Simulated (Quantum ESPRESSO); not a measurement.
# Collinear magnetic orders of RbCo2Se2 with Quantum ESPRESSO

Wanted: the moments of RbCo2Se2 and the energy of each order that was tried.

Method: LDA with U = 2.8 eV on Co d (ortho-atomic projectors); plane waves with GBRV 1.5 LDA potentials, no spin-orbit coupling, in Quantum ESPRESSO 7.5.

## (1) Starting point

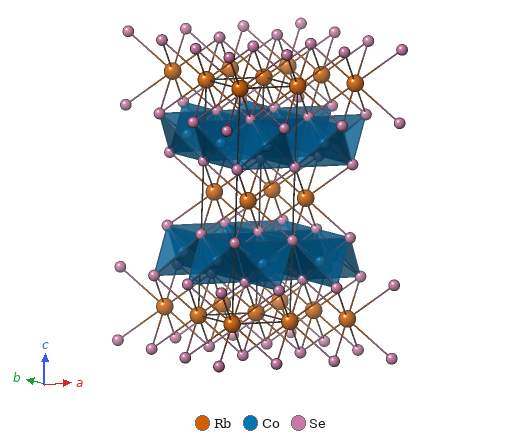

Start, viewed slightly off an axis; rubidium orange, cobalt blue, selenium pink. 2×2×1 cells are drawn. This picture shows the conventional cell, with its axes. Some periodic images of atoms are drawn too.

The cell comes from Materials Project 2023-11-01, a database of computed structures, and need not be the stable phase.

## (2) Run 1, typed as ferro ++

The signs are those of the starting moments on the seeded atoms, the atoms that are given a moment.

pw.in

```
&CONTROL
  calculation = 'scf'
  prefix = 'pwscf'
  outdir = './tmp'
  pseudo_dir = './pseudo'
  disk_io = 'nowf'
/
&SYSTEM
  ibrav = 0
  celldm(1) = 8
  nat = 5
  ntyp = 3
  ecutwfc = 40
  ecutrho = 280
  nbnd = 40
  occupations = 'smearing'
  smearing = 'fd'
  degauss = 0.00734986
  nspin = 2
  starting_magnetization(1) = 0
  starting_magnetization(2) = 0.1765
  starting_magnetization(3) = 0
/
&ELECTRONS
  conv_thr = 1d-08
  electron_maxstep = 150
  mixing_beta = 0.3
/
ATOMIC_SPECIES
Rb     85.4678 rb_lda_v1.uspp.F.UPF
Co     58.9332 co_lda_v1.2.uspp.F.UPF
Se     78.9710 se_lda_v1.uspp.F.UPF
CELL_PARAMETERS alat
  -0.4626793632745    0.4626793632745    1.6478676368394
   0.4626793632745   -0.4626793632745    1.6478676368394
   0.4626793632745    0.4626793632745   -1.6478676368394
ATOMIC_POSITIONS crystal
Rb      0.0000000000    0.0000000000    0.0000000000
Co      0.7500000000    0.2500000000    0.5000000000
Co      0.2500000000    0.7500000000    0.5000000000
Se      0.3440850000    0.3440850000    0.0000000000
Se      0.6559150000    0.6559150000    0.0000000000
K_POINTS automatic
8 8 8 0 0 0
HUBBARD {ortho-atomic}
U Co-3d 2.8000
```

The run is started by

```
OMP_NUM_THREADS=1 mpirun -n 4 pw.x -nk 4 -in pw.in > pw.out
```

Output:

```text
Program PWSCF v.7.5 starts

     Message from routine setup:
     using ibrav=0 with symmetry is DISCOURAGED, use correct ibrav instead

     K-points division:     npool     =       4
     Subspace diagonalization in iterative solution of the eigenvalue problem:

     G-vector sticks info
     --------------------
     sticks:   dense  smooth     PW     G-vecs:    dense   smooth      PW
     Sum        3069    1757    623                57063    24705    5223

     Using Slab Decomposition

     bravais-lattice index     =            0
     lattice parameter (alat)  =       8.0000  a.u.
     unit-cell volume          =     722.4579 (a.u.)^3
     number of atoms/cell      =            5
     number of atomic types    =            3
     number of electrons       =        55.00
     number of Kohn-Sham states=           40
     kinetic-energy cutoff     =      40.0000  Ry
     charge density cutoff     =     280.0000  Ry
     scf convergence threshold =      1.0E-08
     mixing beta               =       0.3000
     number of iterations used =            8  plain     mixing
     Exchange-correlation= SLA  PZ   NOGX NOGC
                           (   1   1   0   0   0   0   0)
     Hubbard projectors: ortho-atomic
     Hubbard parameters of DFT+U (Dudarev formulation) in eV:
     U(Co-3d) =  2.8000

     Internal variables: lda_plus_u =T, lda_plus_u_kind = 0

     Internal variables: orbital_resolved =F, hub_pot_fix =F, apply_U = F

     celldm(1)=   8.000000  celldm(2)=   0.000000  celldm(3)=   0.000000
     celldm(4)=   0.000000  celldm(5)=   0.000000  celldm(6)=   0.000000

     crystal axes: (cart. coord. in units of alat)
               a(1) = (  -0.462679   0.462679   1.647868 )
               a(2) = (   0.462679  -0.462679   1.647868 )
               a(3) = (   0.462679   0.462679  -1.647868 )

     reciprocal axes: (cart. coord. in units 2 pi/alat)
               b(1) = (  0.000000  1.080662  0.303422 )
               b(2) = (  1.080662  0.000000  0.303422 )
               b(3) = (  1.080662  1.080662  0.000000 )

     PseudoPot. # 1 for Rb read from file:
     rb_lda_v1.uspp.F.UPF
     Pseudo is Ultrasoft + core correction, Zval =  9.0
     Generated by new atomic code, or converted to UPF format
     Using radial grid of  881 points,  6 beta functions with:
                l(1) =   0
                l(2) =   0
                l(3) =   1
                l(4) =   1
                l(5) =   2
                l(6) =   2
     Q(r) pseudized with  8 coefficients,  rinner =    1.900   1.900   1.900
                                                       1.900   1.900

     PseudoPot. # 2 for Co read from file:
     co_lda_v1.2.uspp.F.UPF
     Pseudo is Ultrasoft + core correction, Zval = 17.0
     Generated by new atomic code, or converted to UPF format
     Using radial grid of  863 points,  6 beta functions with:
                l(1) =   0
                l(2) =   0
                l(3) =   1
                l(4) =   1
                l(5) =   2
                l(6) =   2
     Q(r) pseudized with  8 coefficients,  rinner =    1.200   1.200   1.200
                                                       1.200   1.200

     PseudoPot. # 3 for Se read from file:
     se_lda_v1.uspp.F.UPF
     Pseudo is Ultrasoft + core correction, Zval =  6.0
     Generated by new atomic code, or converted to UPF format
     Using radial grid of  877 points,  6 beta functions with:
                l(1) =   0
                l(2) =   0
                l(3) =   1
                l(4) =   1
                l(5) =   2
                l(6) =   2
     Q(r) pseudized with  8 coefficients,  rinner =    1.300   1.300   1.300
                                                       1.300   1.300

     atomic species   valence    mass     pseudopotential
     Rb                9.00    85.46780     Rb( 1.00)
     Co               17.00    58.93320     Co( 1.00)
     Se                6.00    78.97100     Se( 1.00)

     Starting magnetic structure
     atomic species   magnetization
     Rb              0.000
     Co              0.176
     Se              0.000

     16 Sym. Ops., with inversion, found

   Cartesian axes

     site n.     atom                  positions (alat units)
         1        Rb     tau(   1) = (   0.0000000   0.0000000   0.0000000  )
         2        Co     tau(   2) = (  -0.0000000   0.4626794   0.8239338  )
         3        Co     tau(   3) = (   0.4626794  -0.0000000   0.8239338  )
         4        Se     tau(   4) = (  -0.0000000  -0.0000000   1.1340131  )
         5        Se     tau(   5) = (   0.0000000   0.0000000   2.1617222  )

     number of k points=    59  Fermi-Dirac smearing, width (Ry)=  0.0073
                       cart. coord. in units 2pi/alat
        k(    1) = (   0.0000000   0.0000000   0.0000000), wk =   0.0019531
        k(    2) = (   0.1350827   0.1350827   0.0000000), wk =   0.0078125
        k(    3) = (   0.2701655   0.2701655   0.0000000), wk =   0.0078125
        k(    4) = (   0.4052482   0.4052482   0.0000000), wk =   0.0078125
        k(    5) = (  -0.5403310  -0.5403310   0.0000000), wk =   0.0039062
        [... 54 further k-points ...]

     Dense  grid:    57063 G-vectors     FFT dimensions: (  75,  75,  75)

     Smooth grid:    24705 G-vectors     FFT dimensions: (  60,  60,  60)

     Check: negative core charge=   -0.000014
     Generating pointlists ...
     new r_m :   0.3432 (alat units)  2.7455 (a.u.) for type    1
     new r_m :   0.2298 (alat units)  1.8380 (a.u.) for type    2
     new r_m :   0.2298 (alat units)  1.8380 (a.u.) for type    3

     Initial potential from superposition of free atoms

     starting charge      52.4955, renormalised to      55.0000

     negative rho (up, down):  3.366E-02 3.366E-02

     STARTING HUBBARD OCCUPATIONS:

     =================== HUBBARD OCCUPATIONS ===================
     ------------------------ ATOM    2 ------------------------
     Tr[ns(  2)] (up, down, total) =   5.00000  2.00000  7.00000
     Atomic magnetic moment for atom   2 =   3.00000
     [... lines left out ...]
     ------------------------ ATOM    3 ------------------------
     Tr[ns(  3)] (up, down, total) =   5.00000  2.00000  7.00000
     Atomic magnetic moment for atom   3 =   3.00000
     [... lines left out ...]
     Number of occupied Hubbard levels =   14.0000

     Atomic wfc used for Hubbard projectors are orthogonalized

     Starting wfcs are   44 randomized atomic wfcs

     Self-consistent Calculation

     iteration #  1     ecut=    40.00 Ry     beta= 0.30
     Davidson diagonalization with overlap
     ethr =  1.00E-02,  avg # of iterations =  3.9

     =================== HUBBARD OCCUPATIONS ===================
     ------------------------ ATOM    2 ------------------------
     Tr[ns(  2)] (up, down, total) =   3.51171  0.94802  4.45973
     Atomic magnetic moment for atom   2 =   2.56368
     [... lines left out ...]
     ------------------------ ATOM    3 ------------------------
     Tr[ns(  3)] (up, down, total) =   3.51171  0.94802  4.45973
     Atomic magnetic moment for atom   3 =   2.56368
     [... lines left out ...]
     Number of occupied Hubbard levels =    8.9195

     negative rho (up, down):  3.274E-02 3.276E-02

     total energy              =    -727.01083349 Ry
     estimated scf accuracy    <      25.42913182 Ry

     total magnetization       =     4.71 Bohr mag/cell
     absolute magnetization    =     5.39 Bohr mag/cell

     iteration #  2     ecut=    40.00 Ry     beta= 0.30
     Davidson diagonalization with overlap
     ethr =  1.00E-02,  avg # of iterations =  3.0

     negative rho (up, down):  3.224E-02 3.227E-02

     total energy              =    -734.23240315 Ry
     estimated scf accuracy    <      32.89268662 Ry

     total magnetization       =     0.24 Bohr mag/cell
     absolute magnetization    =     0.36 Bohr mag/cell

     iteration #  3     ecut=    40.00 Ry     beta= 0.30
     Davidson diagonalization with overlap
     ethr =  1.00E-02,  avg # of iterations =  2.0

     negative rho (up, down):  3.207E-02 3.208E-02

     total energy              =    -735.91038591 Ry
     estimated scf accuracy    <       1.71218884 Ry

     total magnetization       =     3.18 Bohr mag/cell
     absolute magnetization    =     3.23 Bohr mag/cell

     [... further iterations left out ...]

     iteration # 17     ecut=    40.00 Ry     beta= 0.30
     Davidson diagonalization with overlap
     ethr =  2.24E-09,  avg # of iterations =  2.3

     negative rho (up, down):  3.224E-02 3.220E-02

     total energy              =    -736.20434363 Ry
     estimated scf accuracy    <       0.00000067 Ry

     total magnetization       =     4.33 Bohr mag/cell
     absolute magnetization    =     4.42 Bohr mag/cell

     iteration # 18     ecut=    40.00 Ry     beta= 0.30
     Davidson diagonalization with overlap
     ethr =  1.22E-09,  avg # of iterations =  1.9

     negative rho (up, down):  3.224E-02 3.220E-02

     total energy              =    -736.20434351 Ry
     estimated scf accuracy    <       0.00000004 Ry

     total magnetization       =     4.34 Bohr mag/cell
     absolute magnetization    =     4.42 Bohr mag/cell

     iteration # 19     ecut=    40.00 Ry     beta= 0.30
     Davidson diagonalization with overlap
     ethr =  8.12E-11,  avg # of iterations =  2.3

     negative rho (up, down):  3.224E-02 3.220E-02

     total energy              =    -736.20434354 Ry
     estimated scf accuracy    <       0.00000004 Ry

     total magnetization       =     4.33 Bohr mag/cell
     absolute magnetization    =     4.42 Bohr mag/cell

     iteration # 20     ecut=    40.00 Ry     beta= 0.30
     Davidson diagonalization with overlap
     ethr =  7.27E-11,  avg # of iterations =  1.5

     negative rho (up, down):  3.224E-02 3.220E-02

     Magnetic moment per site  (integrated on atomic sphere of radius R)
     atom   1 (R=0.343)  charge=  7.8720  magn=  0.0279
     atom   2 (R=0.230)  charge= 15.3141  magn=  1.8824
     atom   3 (R=0.230)  charge= 15.3141  magn=  1.8824
     atom   4 (R=0.230)  charge=  3.3984  magn=  0.1141
     atom   5 (R=0.230)  charge=  3.3984  magn=  0.1141

     End of self-consistent calculation

     =================== HUBBARD OCCUPATIONS ===================
     ------------------------ ATOM    2 ------------------------
     Tr[ns(  2)] (up, down, total) =   4.81457  2.93818  7.75275
     Atomic magnetic moment for atom   2 =   1.87639
     [... lines left out ...]
     ------------------------ ATOM    3 ------------------------
     Tr[ns(  3)] (up, down, total) =   4.81457  2.93818  7.75275
     Atomic magnetic moment for atom   3 =   1.87639
     [... lines left out ...]
     Number of occupied Hubbard levels =   15.5055

     Number of k-points >= 100: set verbosity='high' to print the bands.

     the Fermi energy is     8.6893 ev

!    total energy              =    -736.20434355 Ry
     estimated scf accuracy    <          5.4E-09 Ry
     smearing contrib. (-TS)   =      -0.00929428 Ry
     internal energy E=F+TS    =    -736.19504927 Ry

     The total energy is F=E-TS. E is the sum of the following terms:
     one-electron contribution =    -680.86369619 Ry
     hartree contribution      =     361.46577428 Ry
     xc contribution           =    -136.48002598 Ry
     ewald contribution        =    -280.58310428 Ry
     Hubbard energy            =       0.26600290 Ry

     total magnetization       =     4.33 Bohr mag/cell
     absolute magnetization    =     4.42 Bohr mag/cell

     convergence has been achieved in  20 iterations

=------------------------------------------------------------------------------=
   JOB DONE.
=------------------------------------------------------------------------------=
```

Run time: 3.8 min. Hardware: 4 MPI ranks of Intel Xeon Platinum 8488C (Sapphire Rapids), shared host; peak memory 0.88 GiB.

Spin moment in the atom's sphere by atom:

| atom | spin moment in the atom's sphere (μB) |
| --- | --- |
| Rb1 | 0.03 |
| Co2 | 1.88 |
| Co3 | 1.88 |
| Se4 | 0.11 |
| Se5 | 0.11 |

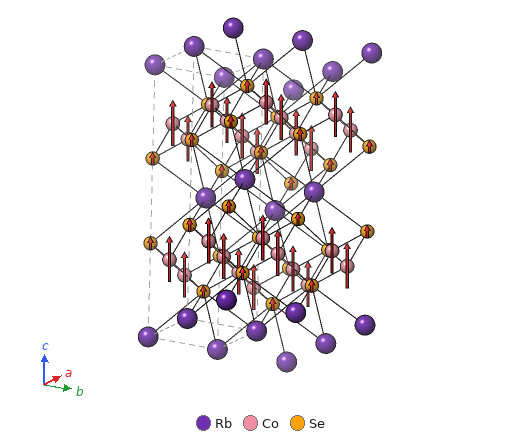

Spin moment in the atom's sphere as arrows, the longest 1.88 μB. Up and down stand for the sign. Arrows give size and sign along the axis of quantisation, drawn up and down the page. Each arrow also spans its atom, so small moments look longer than they are. 2×2×1 conventional cells are drawn. Some periodic images of atoms are drawn too.

Numbers from this step:

| Item | Value |
| --- | --- |
| smearing term TS | 0.1265 eV |
| magnetization | 4.334 μB |
| absolute magnetization | 4.418 μB |
| final state | ferromagnetic |

[end of part 1 of 2]

[Logs and program files are shortened in this print: banners, set-up blocks, solver, clock and traceback lines can be left out without a mark of their own.]

[Logs are printed without paths, hosts, clocks, repeated set-up lines and the standing remarks that a program may print on its own settings, such as how far it seeks lower states.]

[Hosts, paths, dates, database ids (printed as entryN), source tags and the programs' standing remarks are cut or masked in the printed files.]

[Where a cell is said to come from a database of computed structures, the database is the Materials Project.]
